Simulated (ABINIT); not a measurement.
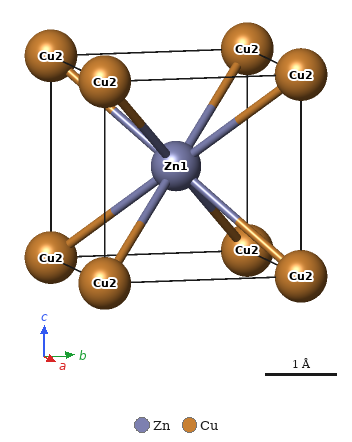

Figure 1. The structure as given in the input (ball-and-stick view of the cell of the calculation, seen slightly off an axis; atoms are numbered from 1 in the order of the input). An atom can appear more than once, as a periodic image.

# Run report: ZnCu, positron calculation (part 1 of 2)

System: ZnCu (2 atoms in the cell).
Method: Kohn-Sham DFT of a periodic cell, LDA-PZ, JTH PAW LDA v2.0, no spin polarisation (ABINIT 10.8.3).

The structure derives from an entry of the Crystallography Open Database.

**Input file**
```
# Datasets
ndtset 2

# Pseudopotentials
pp_dirpath "./"
pseudos "Zn.LDA_PW-JTH.xml, Cu.LDA_PW-JTH.xml"

# Structure
acell 3*1.0
rprim
     5.4221774689     0.0000000000     0.0000000000
     0.0000000000     5.4221774689     0.0000000000
     0.0000000000     0.0000000000     5.4221774689
ntypat 2
znucl 30 29
natom 2
typat 1 2
chkprim 0
chksymtnons 0
tolsym 1.0e-6
xred
            1/2            1/2            1/2
            0.0            0.0            0.0

# Plane-wave basis
ecut 26.0
pawecutdg 48.0
ecutsm 0.5

# Exchange and correlation
ixc 2

# SCF cycle
nstep 80

# Output
iomode 3
prteig 0
prtebands 0
prtwf 0

# Dataset 1: electrons
kptopt1 1
ngkpt1 6 6 6
nshiftk1 1
shiftk1 0.0 0.0 0.0
nband1 20
occopt1 4
tsmear1 0.1 eV
tolvrs1 1.0e-10
prtden1 1

# Dataset 2: positron in the electrons' density
positron2 1
ixcpositron2 1
getden2 1
kptopt2 0
nkpt2 1
kpt2 0.0 0.0 0.0
nband2 1
occopt2 2
occ2 1.0
posocc2 1.0
toldfe2 1.0e-7
nline2 10
nnsclo2 2
optforces2 0
optstress2 0
prtden2 0
```

Hardware: 1 thread of Arm Neoverse V1, 112 GiB of memory available, shared host.

Command:
```bash
abinit run.abi > log 2>&1
```

**What the program printed**
```
.Version 10.8.3 of ABINIT
 DATASET    1 : space group Pm -3 m (#221); Bravais cP (primitive cubic)
================================================================================
 Values of the parameters that define the memory need for DATASET  1.
     intxc =       0    ionmov =       0      iscf =      17    lmnmax =      18
     lnmax =       6     mgfft =      27  mpssoang =       3    mqgrid =    3001
     natom =       2  nloc_mem =       2    nspden =       1   nspinor =       1
    nsppol =       1      nsym =      48    n1xccc =       1    ntypat =       2
    occopt =       4   xclevel =       1
       mpw =        1020          nfft =       19683          nkpt =          20
 PAW method is used; the additional fine FFT grid is defined by:
   mgfftf=        36    nfftf =     46656
================================================================================
================================================================================

 DATASET    2 : space group Pm -3 m (#221); Bravais cP (primitive cubic)
================================================================================
 Values of the parameters that define the memory need for DATASET  2.
     intxc =       0    ionmov =       0      iscf =      17    lmnmax =      18
     lnmax =       6     mgfft =      27  mpssoang =       3    mqgrid =    3001
     natom =       2  nloc_mem =       2    nspden =       1   nspinor =       1
    nsppol =       1      nsym =      48    n1xccc =       1    ntypat =       2
    occopt =       2   xclevel =       1
       mpw =         511          nfft =       19683          nkpt =           1
 PAW method is used; the additional fine FFT grid is defined by:
   mgfftf=        36    nfftf =     46656
================================================================================
================================================================================

--------------------------------------------------------------------------------
------------- Echo of variables that govern the present computation ------------
--------------------------------------------------------------------------------
 -outvars: echo values of preprocessed input variables --------
            acell      1.0000000000E+00  1.0000000000E+00  1.0000000000E+00 Bohr
              amu      6.53900000E+01  6.35460000E+01
          chkprim           0
      chksymtnons           0
             ecut      2.60000000E+01 Hartree
           ecutsm      5.00000000E-01 Hartree
           getden1          0
           getden2          1
              ixc           2
           jdtset        1    2
           kptopt1          1
           kptopt2          0
         kptrlatt        6    0    0      0    6    0      0    0    6
          kptrlen1     3.25330648E+01
          kptrlen2     3.00000000E+01
            natom           2
            nband1         20
            nband2          1
           ndtset           2
            ngfft          27      27      27
          ngfftdg          36      36      36
             nkpt1         20
             nkpt2          1
            nline1          4
            nline2         10
           nnsclo1          0
           nnsclo2          2
            nstep          80
             nsym          48
           ntypat           2
           occopt1          4
           occopt2          2
        optforces1          2
        optforces2          0
        optstress1          1
        optstress2          0
        pawecutdg      4.80000000E+01 Hartree
         positron1          0
         positron2          1
           prtden1          1
           prtden2          0
        prtebands           0
           prteig           0
            prtwf           0
            rprim      5.4221774689E+00  0.0000000000E+00  0.0000000000E+00
                       0.0000000000E+00  5.4221774689E+00  0.0000000000E+00
                       0.0000000000E+00  0.0000000000E+00  5.4221774689E+00
           shiftk1     0.00000000E+00  0.00000000E+00  0.00000000E+00
           shiftk2     5.00000000E-01  5.00000000E-01  5.00000000E-01
          spgroup         221
           toldfe1     0.00000000E+00 Hartree
           toldfe2     1.00000000E-07 Hartree
           tolsym      1.00000000E-06
           tolvrs1     1.00000000E-10
           tolvrs2     0.00000000E+00
           tsmear1     3.67493222E-03 Hartree
           tsmear2     1.00000000E-02 Hartree
            typat      1  2
           useylm           1
           xangst      1.4346463740E+00  1.4346463740E+00  1.4346463740E+00
                       0.0000000000E+00  0.0000000000E+00  0.0000000000E+00
            xcart      2.7110887345E+00  2.7110887345E+00  2.7110887345E+00
                       0.0000000000E+00  0.0000000000E+00  0.0000000000E+00
             xred      5.0000000000E-01  5.0000000000E-01  5.0000000000E-01
                       0.0000000000E+00  0.0000000000E+00  0.0000000000E+00
            znucl       30.00000   29.00000

================================================================================

 chkinp: Checking input parameters for consistency, jdtset=   1.

 chkinp: Checking input parameters for consistency, jdtset=   2.

================================================================================
== DATASET  1 ==================================================================

--- !DatasetInfo
iteration_state: {dtset: 1, }
dimensions: {natom: 2, nkpt: 20, mband: 20, nsppol: 1, nspinor: 1, nspden: 1, mpw: 1020, }
cutoff_energies: {ecut:  26.0, pawecutdg:  48.0, }
electrons: {nelect:   3.10000000E+01, charge:   0.00000000E+00, occopt:   4.00000000E+00, tsmear:   3.67493222E-03, }
meta: {optdriver: 0, ionmov: 0, optcell: 0, iscf: 17, paral_kgb: 0, }
...

 Exchange-correlation functional for the present dataset will be:
  LDA: Perdew-Zunger-Ceperley-Alder - ixc=2
  J.P.Perdew and A.Zunger, PRB 23, 5048 (1981)

 Real(R)+Recip(G) space primitive vectors, cartesian coordinates (Bohr,Bohr^-1):
 R(1)=  5.4221775  0.0000000  0.0000000  G(1)=  0.1844278  0.0000000  0.0000000
 R(2)=  0.0000000  5.4221775  0.0000000  G(2)=  0.0000000  0.1844278  0.0000000
 R(3)=  0.0000000  0.0000000  5.4221775  G(3)=  0.0000000  0.0000000  0.1844278
 Unit cell volume ucvol=  1.5941206E+02 bohr^3
 Angles (23,13,12)=  9.00000000E+01  9.00000000E+01  9.00000000E+01 degrees

 Coarse grid specifications (used for wave-functions):

 getcut: wavevector=  0.0000  0.0000  0.0000  ngfft=  27  27  27
         ecut(hartree)=     26.000   => boxcut(ratio)=   2.08905

 Fine grid specifications (used for densities):

 getcut: wavevector=  0.0000  0.0000  0.0000  ngfft=  36  36  36
         ecut(hartree)=     48.000   => boxcut(ratio)=   2.12884

--- Pseudopotential description ------------------------------------------------
- pspini: atom type   1  psp file is ./Zn.LDA_PW-JTH.xml
 Pseudopotential format is: paw10
 basis_size (lnmax)=  6 (lmn_size= 18), orbitals=   0   0   1   1   2   2
 Spheres core radius: rc_sph= 2.30769763
 Shapefunction is SIN type: shapef(r)=[sin(pi*r/rshp)/(pi*r/rshp)]**2
 Radius for shape functions =  1.80965103
 Compensation charge density is not taken into account in XC energy/potential

- pspini: atom type   2  psp file is ./Cu.LDA_PW-JTH.xml
 Pseudopotential format is: paw10
 basis_size (lnmax)=  6 (lmn_size= 18), orbitals=   0   0   1   1   2   2
 Spheres core radius: rc_sph= 2.00090475
 Shapefunction is SIN type: shapef(r)=[sin(pi*r/rshp)/(pi*r/rshp)]**2
 Radius for shape functions =  1.80603571
 Compensation charge density is not taken into account in XC energy/potential

   1.35398338E+03                                ecore*ucvol(ha*bohr**3)
--------------------------------------------------------------------------------

================================================================================

--- !BeginCycle
iteration_state: {dtset: 1, }
solver: {iscf: 17, nstep: 80, nline: 4, wfoptalg: 10, }
tolerances: {tolvrs: 1.00E-10, }
...

     iter   Etot(hartree)      deltaE(h)  residm     nres2
 ETOT  1  -254.43179927274    -2.544E+02 6.032E+01 5.564E+01
 ETOT  2  -264.77474974143    -1.034E+01 2.337E+00 7.543E+02
 ETOT  3  -262.92780600891     1.847E+00 1.053E+00 1.154E+02
 ETOT  4  -262.76670066437     1.611E-01 5.879E-01 9.072E+01
 ETOT  5  -262.60251303219     1.642E-01 5.872E-01 4.866E+00
 ETOT  6  -262.64026490053    -3.775E-02 2.447E-01 3.799E+00
 ETOT  7  -262.64347714121    -3.212E-03 4.262E-02 3.737E+00
 ETOT  8  -262.63476178346     8.715E-03 2.527E-02 2.736E+00
 ETOT  9  -262.62320917567     1.155E-02 1.719E-02 2.043E-01
 ETOT 10  -262.62283878593     3.704E-04 1.659E-02 5.438E-02
 ETOT 11  -262.62311516341    -2.764E-04 5.456E-03 1.126E-01
 ETOT 12  -262.62292258229     1.926E-04 4.249E-03 4.895E-02
 ETOT 13  -262.62280135589     1.212E-04 1.789E-03 7.788E-03
 ETOT 14  -262.62486634343    -2.065E-03 2.943E-03 7.794E-01
 ETOT 15  -262.62286816024     1.998E-03 2.318E-03 5.989E-02
 ETOT 16  -262.62280800326     6.016E-05 3.059E-03 5.523E-03
 ETOT 17  -262.62281023222    -2.229E-06 9.427E-04 1.576E-03
 ETOT 18  -262.62281149411    -1.262E-06 4.051E-04 7.683E-04
 ETOT 19  -262.62280999897     1.495E-06 6.046E-04 7.710E-05
 ETOT 20  -262.62281000215    -3.177E-09 1.764E-04 1.057E-05
 ETOT 21  -262.62281000484    -2.691E-09 4.135E-04 2.021E-06
 ETOT 22  -262.62281000484    -5.116E-12 1.184E-04 7.802E-07
 ETOT 23  -262.62281000370     1.140E-09 2.783E-04 1.704E-07
 ETOT 24  -262.62281000400    -2.926E-10 9.574E-05 1.634E-07
 ETOT 25  -262.62281000398     1.728E-11 1.838E-04 5.038E-09
 ETOT 26  -262.62281000406    -7.901E-11 8.573E-05 2.936E-09
 ETOT 27  -262.62281000406    -6.764E-12 1.199E-04 3.982E-09
 ETOT 28  -262.62281000407    -1.307E-12 1.008E-04 4.237E-09
 ETOT 29  -262.62281000406     6.480E-12 8.669E-05 1.113E-10
 ETOT 30  -262.62281000406     3.411E-12 1.156E-04 3.452E-10
 ETOT 31  -262.62281000406    -2.274E-12 1.016E-04 2.099E-10
 ETOT 32  -262.62281000406     1.819E-12 1.305E-04 1.784E-10
 ETOT 33  -262.62281000405     3.524E-12 1.176E-04 3.033E-11

 At SCF step   33       nres2   =  3.03E-11 < tolvrs=  1.00E-10 =>converged.

 Cartesian components of stress tensor (hartree/bohr^3)
  sigma(1 1)= -1.64494039E-05  sigma(3 2)=  0.00000000E+00
  sigma(2 2)= -1.64494039E-05  sigma(3 1)=  0.00000000E+00
  sigma(3 3)= -1.64494039E-05  sigma(2 1)=  0.00000000E+00

--- !ResultsGS
iteration_state: {dtset: 1, }
comment   : Summary of ground state results
lattice_vectors:
- [  5.4221775,   0.0000000,   0.0000000, ]
- [  0.0000000,   5.4221775,   0.0000000, ]
- [  0.0000000,   0.0000000,   5.4221775, ]
lattice_lengths: [   5.42218,    5.42218,    5.42218, ]
lattice_angles: [ 90.000,  90.000,  90.000, ] # degrees, (23, 13, 12)
lattice_volume:   1.5941206E+02
convergence: {deltae:  3.524E-12, res2:  3.033E-11, residm:  1.176E-04, diffor: null, }
etotal    :  -2.62622810E+02
entropy   :   0.00000000E+00
fermie    :   3.92289297E-01
cartesian_stress_tensor: # hartree/bohr^3
- [ -1.64494039E-05,   0.00000000E+00,   0.00000000E+00, ]
- [  0.00000000E+00,  -1.64494039E-05,   0.00000000E+00, ]
- [  0.00000000E+00,   0.00000000E+00,  -1.64494039E-05, ]
pressure_GPa:   4.8396E-01
xred      :
- [  5.0000E-01,   5.0000E-01,   5.0000E-01, Zn]
- [  0.0000E+00,   0.0000E+00,   0.0000E+00, Cu]
cartesian_forces: # hartree/bohr
- [ -0.00000000E+00,  -0.00000000E+00,  -0.00000000E+00, ]
- [ -0.00000000E+00,  -0.00000000E+00,  -0.00000000E+00, ]
force_length_stats: {min:   0.00000000E+00, max:   0.00000000E+00, mean:   0.00000000E+00, }
...

 Integrated electronic density in atomic spheres:
 ------------------------------------------------
 Atom  Sphere_radius  Integrated_density
    1        2.30770         10.95936727
    2        2.00090         17.40381964

================================================================================

 ----iterations are completed or convergence reached----

 Mean square residual over all n,k,spin=   41.405E-08; max=  11.759E-05
 reduced coordinates (array xred) for    2 atoms
       0.500000000000      0.500000000000      0.500000000000
       0.000000000000      0.000000000000      0.000000000000
 rms dE/dt=  0.0000E+00; max dE/dt=  0.0000E+00; dE/dt below (all hartree)
    1       0.000000000000      0.000000000000      0.000000000000
    2       0.000000000000      0.000000000000      0.000000000000
```

Run time: the ABINIT run behind this (2 atoms in its input) needed 31 s on one thread of Arm Neoverse V1. The machine was shared, so the time is rough.
